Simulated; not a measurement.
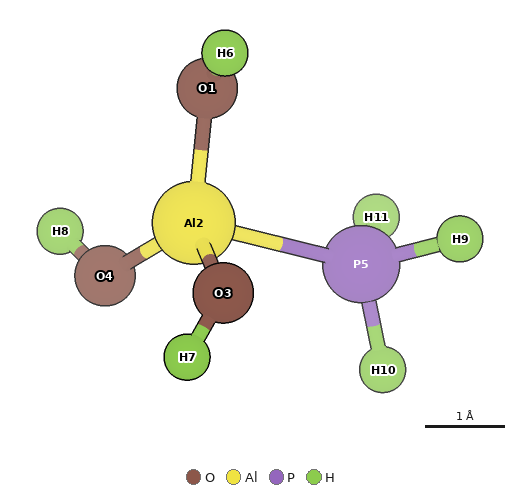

**Figure 1.** The structure as given in the input (ball-and-stick view, seen at a tilt; atoms are numbered from 1 in the order of the input). Sticks mark near contacts. Bond lengths as drawn: Al–O 1.71 Å, Al–P 2.54 Å, H–O 0.96 Å and H–P 1.41 Å.

Molecular dynamics, with input and output: AlPH6O3 (part 1 of 3)

AlPH6O3, computed with RKS revPBE/def2-SVP.

The geometry comes from this level: PBE0-D4/def2-TZVP. Figures and captions count atoms from 1; the log counts them from 0 in places.

Log
```
Functional definition: revPBE
  name "revPBE"
  cite "Zhang & Yang, Phys. Rev. Lett. 80, 890 (1998) doi:10.1103/PhysRevLett.80.890"
  cite "Perdew, Burke & Ernzerhof, Phys. Rev. Lett. 77, 3865 (1996) doi:10.1103/PhysRevLett.77.3865"
  parameter kappa = 1.245
  parameter beta = 0.06672455060314922
  exchange = pbe_x(kappa = kappa, mu = beta*pi^2/3)
  correlation = pbe_c(beta = beta)
1177 factors; their error is unknown
mean field evaluation 1: about -22096.3494 eV, gradient 9.9e1 eV
mean field evaluation 2: about -21893.9573 eV, gradient 2.7e2 eV
mean field evaluation 4: about -22113.0536 eV, gradient 1.3e1 eV
mean field evaluation 8: about -22113.5770 eV, gradient 2.3e-1 eV
mean field evaluation 16: about -22113.5394 eV, gradient 3.6e-4 eV
mean field -22113.53935693 eV, -812.6575822718 hartree, gradient 3.0e-5 eV, S^2 0.000000; 0 other end points of the search recorded, 0 dependent functions left out
the calculation of the forces begins
reference -22113.53940890 eV, -812.6575841817 hartree; 29, 29 occupied and 79, 79 virtual orbitals, 1177 factors
md step     0: t =     0.00 fs  T =   272.7 K  F+E_penalty+E_count = -22113.53935693 eV  E_kin = 0.387780 eV  (27 SCF iters)
these checks for a lower state are left out or cut short: starts, cluster_reference, orbital_swaps, neighbouring_geometries, increment
1177 factors; their error is unknown
mean field -22113.54926633 eV, -812.6579464356 hartree, gradient 1.1e-5 eV, S^2 0.000000; 0 other end points of the search recorded, 0 dependent functions left out
the calculation of the forces begins
reference -22113.54931833 eV, -812.6579483466 hartree; 29, 29 occupied and 79, 79 virtual orbitals, 1177 factors
md step     1: t =     0.50 fs  T =   277.8 K  F+E_penalty+E_count = -22113.54926633 eV  E_kin = 0.394978 eV  (27 SCF iters)
[... from here on the SCF iterations and repeated set-up lines of each step are left out, up to the last step ...]
md step     2: t =     1.00 fs  T =   290.8 K  F+E_penalty+E_count = -22113.55317186 eV  E_kin = 0.413460 eV  (28 SCF iters)
md step     3: t =     1.50 fs  T =   303.7 K  F+E_penalty+E_count = -22113.55176159 eV  E_kin = 0.431761 eV  (28 SCF iters)
md step     4: t =     2.00 fs  T =   304.0 K  F+E_penalty+E_count = -22113.54490842 eV  E_kin = 0.432292 eV  (28 SCF iters)
md step     5: t =     2.50 fs  T =   284.2 K  F+E_penalty+E_count = -22113.53546671 eV  E_kin = 0.404140 eV  (28 SCF iters)
md step     6: t =     3.00 fs  T =   285.3 K  F+E_penalty+E_count = -22113.52519753 eV  E_kin = 0.405648 eV  (26 SCF iters)
md step     7: t =     3.50 fs  T =   278.4 K  F+E_penalty+E_count = -22113.51471931 eV  E_kin = 0.395888 eV  (26 SCF iters)
md step     8: t =     4.00 fs  T =   261.8 K  F+E_penalty+E_count = -22113.50270983 eV  E_kin = 0.372308 eV  (26 SCF iters)
md step     9: t =     4.50 fs  T =   246.9 K  F+E_penalty+E_count = -22113.48815675 eV  E_kin = 0.351043 eV  (26 SCF iters)
md step    10: t =     5.00 fs  T =   234.3 K  F+E_penalty+E_count = -22113.47309830 eV  E_kin = 0.333110 eV  (28 SCF iters)
md step    11: t =     5.50 fs  T =   230.3 K  F+E_penalty+E_count = -22113.45982552 eV  E_kin = 0.327443 eV  (28 SCF iters)
md step    12: t =     6.00 fs  T =   234.6 K  F+E_penalty+E_count = -22113.44982548 eV  E_kin = 0.333556 eV  (28 SCF iters)
md step    13: t =     6.50 fs  T =   229.4 K  F+E_penalty+E_count = -22113.44668285 eV  E_kin = 0.326116 eV  (28 SCF iters)
md step    14: t =     7.00 fs  T =   225.0 K  F+E_penalty+E_count = -22113.45241166 eV  E_kin = 0.319889 eV  (28 SCF iters)
md step    15: t =     7.50 fs  T =   232.3 K  F+E_penalty+E_count = -22113.46483477 eV  E_kin = 0.330271 eV  (28 SCF iters)
md step    16: t =     8.00 fs  T =   246.2 K  F+E_penalty+E_count = -22113.47891616 eV  E_kin = 0.350082 eV  (28 SCF iters)
md step    17: t =     8.50 fs  T =   248.2 K  F+E_penalty+E_count = -22113.48711950 eV  E_kin = 0.352909 eV  (28 SCF iters)
md step    18: t =     9.00 fs  T =   253.0 K  F+E_penalty+E_count = -22113.48479028 eV  E_kin = 0.359764 eV  (28 SCF iters)
md step    19: t =     9.50 fs  T =   246.2 K  F+E_penalty+E_count = -22113.47240655 eV  E_kin = 0.350067 eV  (29 SCF iters)
md step    20: t =    10.00 fs  T =   215.2 K  F+E_penalty+E_count = -22113.45135561 eV  E_kin = 0.306034 eV  (28 SCF iters)
md step    21: t =    10.50 fs  T =   212.6 K  F+E_penalty+E_count = -22113.42590583 eV  E_kin = 0.302222 eV  (29 SCF iters)
md step    22: t =    11.00 fs  T =   203.7 K  F+E_penalty+E_count = -22113.40020693 eV  E_kin = 0.289617 eV  (28 SCF iters)
md step    23: t =    11.50 fs  T =   196.0 K  F+E_penalty+E_count = -22113.37732620 eV  E_kin = 0.278617 eV  (29 SCF iters)
md step    24: t =    12.00 fs  T =   178.6 K  F+E_penalty+E_count = -22113.35985514 eV  E_kin = 0.253883 eV  (28 SCF iters)
md step    25: t =    12.50 fs  T =   175.2 K  F+E_penalty+E_count = -22113.34754319 eV  E_kin = 0.249153 eV  (28 SCF iters)
md step    26: t =    13.00 fs  T =   176.7 K  F+E_penalty+E_count = -22113.33896053 eV  E_kin = 0.251257 eV  (28 SCF iters)
md step    27: t =    13.50 fs  T =   178.9 K  F+E_penalty+E_count = -22113.33242219 eV  E_kin = 0.254310 eV  (28 SCF iters)
md step    28: t =    14.00 fs  T =   178.8 K  F+E_penalty+E_count = -22113.32666256 eV  E_kin = 0.254287 eV  (28 SCF iters)
md step    29: t =    14.50 fs  T =   169.3 K  F+E_penalty+E_count = -22113.32421746 eV  E_kin = 0.240721 eV  (26 SCF iters)
md step    30: t =    15.00 fs  T =   187.8 K  F+E_penalty+E_count = -22113.32689014 eV  E_kin = 0.266969 eV  (26 SCF iters)
md step    31: t =    15.50 fs  T =   194.9 K  F+E_penalty+E_count = -22113.33220492 eV  E_kin = 0.277095 eV  (26 SCF iters)
md step    32: t =    16.00 fs  T =   190.6 K  F+E_penalty+E_count = -22113.33972333 eV  E_kin = 0.271030 eV  (26 SCF iters)
md step    33: t =    16.50 fs  T =   203.7 K  F+E_penalty+E_count = -22113.34738997 eV  E_kin = 0.289602 eV  (25 SCF iters)
md step    34: t =    17.00 fs  T =   215.6 K  F+E_penalty+E_count = -22113.34947740 eV  E_kin = 0.306534 eV  (26 SCF iters)
md step    35: t =    17.50 fs  T =   198.6 K  F+E_penalty+E_count = -22113.34054647 eV  E_kin = 0.282351 eV  (26 SCF iters)
md step    36: t =    18.00 fs  T =   179.7 K  F+E_penalty+E_count = -22113.32064857 eV  E_kin = 0.255485 eV  (26 SCF iters)
md step    37: t =    18.50 fs  T =   174.2 K  F+E_penalty+E_count = -22113.29490929 eV  E_kin = 0.247728 eV  (26 SCF iters)
md step    38: t =    19.00 fs  T =   154.0 K  F+E_penalty+E_count = -22113.27086159 eV  E_kin = 0.219003 eV  (26 SCF iters)
md step    39: t =    19.50 fs  T =   137.9 K  F+E_penalty+E_count = -22113.25500264 eV  E_kin = 0.196118 eV  (26 SCF iters)
md step    40: t =    20.00 fs  T =   127.6 K  F+E_penalty+E_count = -22113.24901166 eV  E_kin = 0.181400 eV  (27 SCF iters)
md step    41: t =    20.50 fs  T =   126.2 K  F+E_penalty+E_count = -22113.25384220 eV  E_kin = 0.179431 eV  (29 SCF iters)
md step    42: t =    21.00 fs  T =   120.1 K  F+E_penalty+E_count = -22113.26541870 eV  E_kin = 0.170769 eV  (26 SCF iters)
md step    43: t =    21.50 fs  T =   132.5 K  F+E_penalty+E_count = -22113.27874129 eV  E_kin = 0.188358 eV  (27 SCF iters)
md step    44: t =    22.00 fs  T =   136.3 K  F+E_penalty+E_count = -22113.29288069 eV  E_kin = 0.193826 eV  (26 SCF iters)
md step    45: t =    22.50 fs  T =   136.2 K  F+E_penalty+E_count = -22113.30684923 eV  E_kin = 0.193598 eV  (26 SCF iters)
md step    46: t =    23.00 fs  T =   151.1 K  F+E_penalty+E_count = -22113.31915983 eV  E_kin = 0.214828 eV  (26 SCF iters)
md step    47: t =    23.50 fs  T =   160.0 K  F+E_penalty+E_count = -22113.33181386 eV  E_kin = 0.227463 eV  (26 SCF iters)
md step    48: t =    24.00 fs  T =   155.9 K  F+E_penalty+E_count = -22113.34435114 eV  E_kin = 0.221644 eV  (26 SCF iters)
md step    49: t =    24.50 fs  T =   165.8 K  F+E_penalty+E_count = -22113.35572253 eV  E_kin = 0.235802 eV  (24 SCF iters)
these checks for a lower state are left out or cut short: starts, cluster_reference, orbital_swaps, neighbouring_geometries, increment
1177 factors; their error is unknown
mean field -22113.36528407 eV, -812.6511852121 hartree, gradient 8.5e-5 eV, S^2 0.000000; 0 other end points of the search recorded, 0 dependent functions left out
the calculation of the forces begins
reference -22113.36533713 eV, -812.6511871621 hartree; 29, 29 occupied and 79, 79 virtual orbitals, 1177 factors
1177 factors; their error is unknown
mean field -22113.36528407 eV, -812.6511852121 hartree, gradient 8.5e-5 eV, S^2 0.000000; 1 other end points of the search recorded, 0 dependent functions left out
the calculation of the forces begins
reference -22113.36533713 eV, -812.6511871621 hartree; 29, 29 occupied and 79, 79 virtual orbitals, 1177 factors
md step    50: t =    25.00 fs  T =   188.6 K  F+E_penalty+E_count = -22113.36528407 eV  E_kin = 0.268113 eV  (30 SCF iters)
```

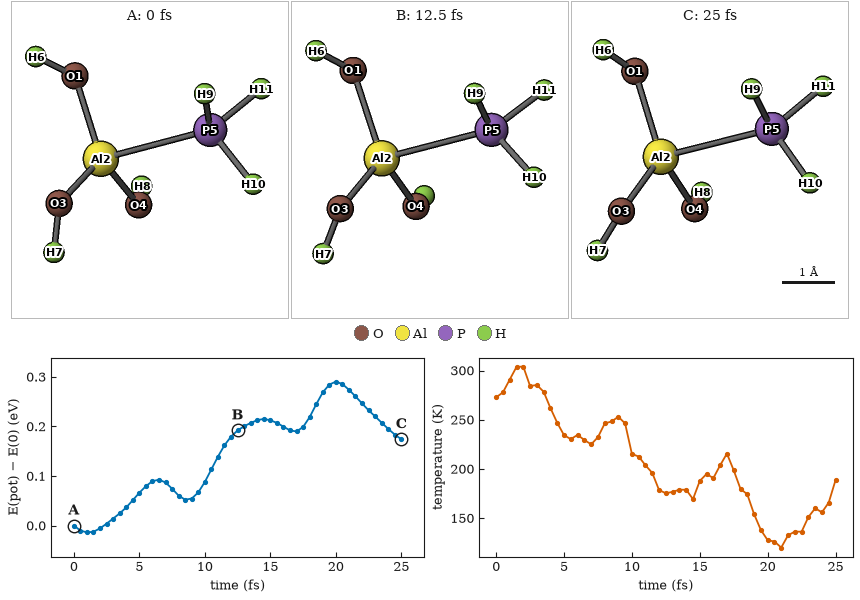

**Figure 2.** Frames of the molecular dynamics (ball-and-stick, seen at a tilt) above the curves, on which the letters mark them. The trajectory kept here has 51 frames over 25 fs. The temperature starts at 273 K, ranges from 120 to 304 K and averages 166 K over the second half. The potential energy ends 0.174 eV above its first value. After an unweighted best fit of the last frame on the first, the root-mean-square displacement is 0.18 Å, and H7 has moved furthest (0.31 Å).

```
Total energy: -22113.36533713 eV, -812.6511871621 hartree
Atom 0 at    -1.873850     0.464324     0.918326 Å, force     0.711724    -0.869897    -0.648095 eV/Å
Atom 1 at    -0.342175    -0.405878     0.696356 Å, force     0.386470    -1.324549     0.226513 eV/Å
Atom 2 at     1.133757    -0.225196     1.741981 Å, force    -1.159361     0.205508    -0.746629 eV/Å
Atom 3 at    -0.440258    -2.073980     0.025469 Å, force     0.003191     0.937513     0.322857 eV/Å
Atom 4 at     0.566814     0.889177    -1.332542 Å, force     0.722314     0.066836     1.463348 eV/Å
Atom 5 at    -1.866789     1.192385     1.536017 Å, force    -0.040223     0.679969     0.610814 eV/Å
Atom 6 at     1.314241    -1.033583     2.253992 Å, force    -0.013853    -0.003370    -0.069818 eV/Å
Atom 7 at    -1.262005    -2.508490    -0.262119 Å, force     0.059751     0.261237     0.126430 eV/Å
Atom 8 at     0.744873     2.258172    -0.913745 Å, force     0.045139    -0.175307    -0.274224 eV/Å
Atom 9 at     1.890689     0.628380    -1.836716 Å, force    -0.307466     0.087154    -0.094472 eV/Å
Atom 10 at    -0.178301     1.097525    -2.480398 Å, force    -0.407686     0.134908    -0.916723 eV/Å
Dipole moment:     0.112414     0.488357    -0.560484 e Å
```

Trajectory as extended XYZ (Å, eV, eV/Å), 51 frames, from step=0 to step=50
```
11
Properties=species:S:1:pos:R:3:forces:R:3 step=0 time_fs=0.0 energy=-22113.53936 temperature=272.7
O    -1.7450    0.4170    0.9553   -0.5883  -0.0321  -0.4637
Al   -0.2896   -0.4535    0.7212    0.0255   0.0377  -0.0591
O     1.0287   -0.1184    1.7608    0.1481   0.6768   0.2840
O    -0.3815   -2.0062    0.0060    0.5956  -0.4038  -0.2084
P     0.5475    0.8169   -1.3178   -0.1894  -0.2852   0.4587
H    -1.8426    1.0170    1.6924   -0.0873   0.4545   0.5614
H     1.6567   -0.8012    1.9896    0.4799  -0.5143   0.1868
H    -1.2275   -2.4060   -0.1876   -0.6373  -0.3157  -0.1453
H     0.8495    2.1881   -1.1931    0.1089   0.4432   0.0026
H     1.7400    0.3996   -1.9429    0.3812  -0.1067  -0.2293
H    -0.2707    0.8898   -2.4633   -0.2370   0.0458  -0.3877
11
Properties=species:S:1:pos:R:3:forces:R:3 step=1 time_fs=0.5 energy=-22113.54927 temperature=277.8
O    -1.7504    0.4183    0.9566   -0.5194   0.1666  -0.1697
Al   -0.2894   -0.4531    0.7199   -0.0547   0.0886  -0.0016
O     1.0320   -0.1215    1.7596    0.2543   0.5378   0.3038
O    -0.3832   -2.0064    0.0077    0.9748  -0.2058  -0.1146
P     0.5487    0.8173   -1.3180   -0.1746  -0.2929   0.2464
H    -1.8464    1.0270    1.6971   -0.0263   0.1823   0.2343
H     1.6556   -0.8101    1.9991    0.3283  -0.3680   0.1301
H    -1.2165   -2.4129   -0.1884   -1.0179  -0.5049  -0.2364
H     0.8510    2.1885   -1.1830    0.0943   0.4254  -0.0048
H     1.7488    0.4066   -1.9471    0.2622  -0.0734  -0.1646
H    -0.2719    0.8953   -2.4725   -0.1209   0.0443  -0.2229
11
Properties=species:S:1:pos:R:3:forces:R:3 step=2 time_fs=1.0 energy=-22113.55317 temperature=290.8
O    -1.7561    0.4197    0.9575   -0.4497   0.3823   0.1393
Al   -0.2893   -0.4528    0.7186   -0.1359   0.1442   0.0620
O     1.0352   -0.1246    1.7587    0.3681   0.3837   0.3311
O    -0.3847   -2.0066    0.0097    1.2097  -0.0775  -0.0555
P     0.5499    0.8176   -1.3181   -0.1673  -0.2692   0.0061
H    -1.8506    1.0366    1.7032    0.0353  -0.1072  -0.1085
H     1.6546   -0.8192    2.0089    0.1663  -0.2063   0.0635
H    -1.2080   -2.4208   -0.1893   -1.2521  -0.6289  -0.2956
H     0.8508    2.1905   -1.1738    0.0763   0.3789  -0.0147
H     1.7580    0.4138   -1.9515    0.1378  -0.0375  -0.0960
H    -0.2741    0.9003   -2.4834    0.0115   0.0375  -0.0318
11
Properties=species:S:1:pos:R:3:forces:R:3 step=3 time_fs=1.5 energy=-22113.55176 temperature=303.7
O    -1.7621    0.4211    0.9585   -0.3689   0.5587   0.3989
Al   -0.2890   -0.4523    0.7174   -0.2227   0.2021   0.1267
O     1.0384   -0.1277    1.7579    0.4875   0.2193   0.3672
O    -0.3859   -2.0067    0.0115    1.2798  -0.0344  -0.0372
P     0.5512    0.8180   -1.3180   -0.1477  -0.2156  -0.2592
H    -1.8557    1.0451    1.7090    0.0886  -0.3580  -0.4021
H     1.6534   -0.8289    2.0190   -0.0003  -0.0338  -0.0109
H    -1.2022   -2.4294   -0.1910   -1.3196  -0.6699  -0.3153
H     0.8503    2.1943   -1.1651    0.0533   0.3007  -0.0285
H     1.7686    0.4209   -1.9565   -0.0089   0.0048  -0.0180
H    -0.2779    0.9055   -2.4951    0.1589   0.0262   0.1783
11
Properties=species:S:1:pos:R:3:forces:R:3 step=4 time_fs=2.0 energy=-22113.54491 temperature=304.0
O    -1.7683    0.4226    0.9595   -0.2770   0.6862   0.5999
Al   -0.2888   -0.4519    0.7162   -0.3119   0.2630   0.1914
O     1.0418   -0.1307    1.7569    0.5923   0.0638   0.4032
O    -0.3867   -2.0066    0.0133    1.2083  -0.0706  -0.0556
P     0.5523    0.8185   -1.3179   -0.1112  -0.1377  -0.5176
H    -1.8607    1.0528    1.7141    0.1316  -0.5599  -0.6359
H     1.6514   -0.8387    2.0293   -0.1523   0.1292  -0.0853
H    -1.1982   -2.4389   -0.1938   -1.2440  -0.6340  -0.2991
H     0.8502    2.1993   -1.1561    0.0256   0.1983  -0.0468
H     1.7796    0.4279   -1.9617   -0.1631   0.0476   0.0633
H    -0.2822    0.9111   -2.5070    0.3018   0.0142   0.3824
11
Properties=species:S:1:pos:R:3:forces:R:3 step=5 time_fs=2.5 energy=-22113.53547 temperature=284.2
O    -1.7745    0.4243    0.9603   -0.1705   0.7376   0.7108
Al   -0.2887   -0.4515    0.7151   -0.3962   0.3290   0.2566
O     1.0454   -0.1334    1.7560    0.6788  -0.0803   0.4366
O    -0.3872   -2.0062    0.0151    0.9852  -0.2046  -0.1197
P     0.5533    0.8193   -1.3178   -0.0700  -0.0491  -0.7432
H    -1.8645    1.0585    1.7176    0.1565  -0.6811  -0.7754
H     1.6493   -0.8481    2.0391   -0.2888   0.2805  -0.1581
H    -1.1963   -2.4495   -0.1972   -1.0157  -0.5099  -0.2409
H     0.8506    2.2046   -1.1468   -0.0050   0.0919  -0.0674
H     1.7899    0.4358   -1.9668   -0.3010   0.0814   0.1368
H    -0.2862    0.9165   -2.5184    0.4266   0.0045   0.5639
11
Properties=species:S:1:pos:R:3:forces:R:3 step=6 time_fs=3.0 energy=-22113.52520 temperature=285.3
O    -1.7808    0.4260    0.9610   -0.0453   0.6905   0.7057
Al   -0.2885   -0.4510    0.7143   -0.4807   0.3930   0.3177
O     1.0489   -0.1361    1.7553    0.7422  -0.2039   0.4640
O    -0.3874   -2.0059    0.0172    0.6458  -0.4158  -0.2200
P     0.5540    0.8201   -1.3178   -0.0168   0.0447  -0.9378
H    -1.8673    1.0619    1.7183    0.1608  -0.6998  -0.7947
H     1.6467   -0.8573    2.0484   -0.4020   0.4113  -0.2243
H    -1.1966   -2.4606   -0.2011   -0.6696  -0.3102  -0.1470
H     0.8509    2.2102   -1.1378   -0.0360  -0.0151  -0.0889
H     1.7998    0.4441   -1.9717   -0.4295   0.1095   0.2059
H    -0.2895    0.9219   -2.5291    0.5311  -0.0042   0.7194
11
Properties=species:S:1:pos:R:3:forces:R:3 step=7 time_fs=3.5 energy=-22113.51472 temperature=278.4
O    -1.7872    0.4280    0.9617    0.0983   0.5357   0.5738
Al   -0.2885   -0.4504    0.7134   -0.5632   0.4576   0.3783
O     1.0523   -0.1388    1.7548    0.7497  -0.2733   0.4658
O    -0.3875   -2.0057    0.0195    0.2535  -0.6684  -0.3403
P     0.5547    0.8209   -1.3181    0.0466   0.1485  -1.0914
H    -1.8694    1.0634    1.7159    0.1464  -0.6090  -0.6852
H     1.6423   -0.8657    2.0572   -0.4617   0.4856  -0.2670
H    -1.1982   -2.4722   -0.2055   -0.2698  -0.0687  -0.0327
H     0.8508    2.2161   -1.1294   -0.0668  -0.1252  -0.1100
H     1.8091    0.4531   -1.9766   -0.5430   0.1302   0.2678
H    -0.2916    0.9273   -2.5383    0.6099  -0.0129   0.8410
11
Properties=species:S:1:pos:R:3:forces:R:3 step=8 time_fs=4.0 energy=-22113.50271 temperature=261.8
O    -1.7932    0.4302    0.9625    0.2495   0.2947   0.3399
Al   -0.2886   -0.4501    0.7126   -0.6366   0.5225   0.4383
O     1.0556   -0.1417    1.7546    0.6943  -0.2766   0.4354
O    -0.3876   -2.0055    0.0218   -0.1212  -0.9222  -0.4619
P     0.5553    0.8217   -1.3186    0.1111   0.2577  -1.2024
H    -1.8707    1.0634    1.7110    0.1187  -0.4278  -0.4709
H     1.6361   -0.8729    2.0655   -0.4614   0.4910  -0.2797
H    -1.2001   -2.4838   -0.2104    0.1123   0.1726   0.0825
H     0.8505    2.2221   -1.1215   -0.0973  -0.2330  -0.1307
H     1.8173    0.4631   -1.9816   -0.6330   0.1406   0.3193
H    -0.2922    0.9324   -2.5459    0.6635  -0.0196   0.9301
11
Properties=species:S:1:pos:R:3:forces:R:3 step=9 time_fs=4.5 energy=-22113.48816 temperature=246.9
O    -1.7992    0.4323    0.9632    0.3983   0.0042   0.0468
Al   -0.2889   -0.4498    0.7117   -0.6990   0.5858   0.4971
O     1.0589   -0.1445    1.7545    0.5950  -0.2319   0.3794
O    -0.3880   -2.0054    0.0239   -0.4342  -1.1462  -0.5703
P     0.5560    0.8224   -1.3192    0.1733   0.3577  -1.2738
H    -1.8723    1.0626    1.7047    0.0862  -0.1930  -0.1955
H     1.6290   -0.8788    2.0732   -0.4200   0.4459  -0.2689
H    -1.2013   -2.4945   -0.2160    0.4320   0.3845   0.1857
H     0.8498    2.2274   -1.1135   -0.1247  -0.3265  -0.1504
H     1.8243    0.4737   -1.9857   -0.6997   0.1428   0.3604
H    -0.2908    0.9369   -2.5521    0.6929  -0.0232   0.9895
```

Timing: a run of the calculation behind this (11 atoms in its input) needed 50 s of wall time on 4 threads of Arm Neoverse V1. Command: `dft run in.yaml --threads 4 --pin off --events-out ev --progress --plain --max-ram 10444MiB`. The host was shared with other jobs. The program was a development build.
